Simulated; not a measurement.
# Electron bands of MoS₂

A single layer of MoS₂ with a hexagonal cell, 3.1 Å from its lowest to its highest nuclei, with a = 3.141 Å in the plane. The bands below were computed with r²SCAN (a plane-wave cutoff of 500 eV and 10 × 10 × 1 k-points). Zero is the top of the valence band.

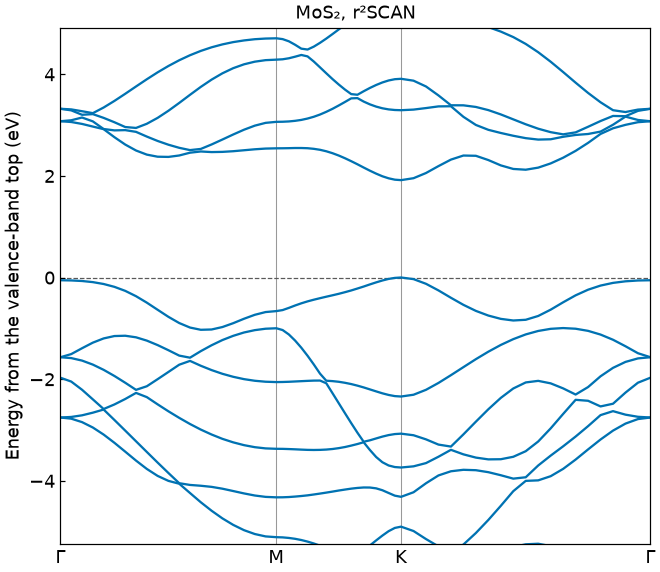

**Where on the path does the valence band peak?** At K.

**Where does the lowest empty state lie?** At K.

**Is the gap on this path direct, and how large is it?** Direct, 1.92 eV.

The run leaves out spin–orbit coupling, which splits some of these bands by up to a few tenths of an eV.

Run time: 35 s on 4 threads of Intel Xeon at 2.60GHz (Ice Lake), shared host (SCF, optical response and bands, r2SCAN, MoS2, 3 atoms, k-mesh 10×10×1, cutoff 500 eV, dense mesh 21×21×1).
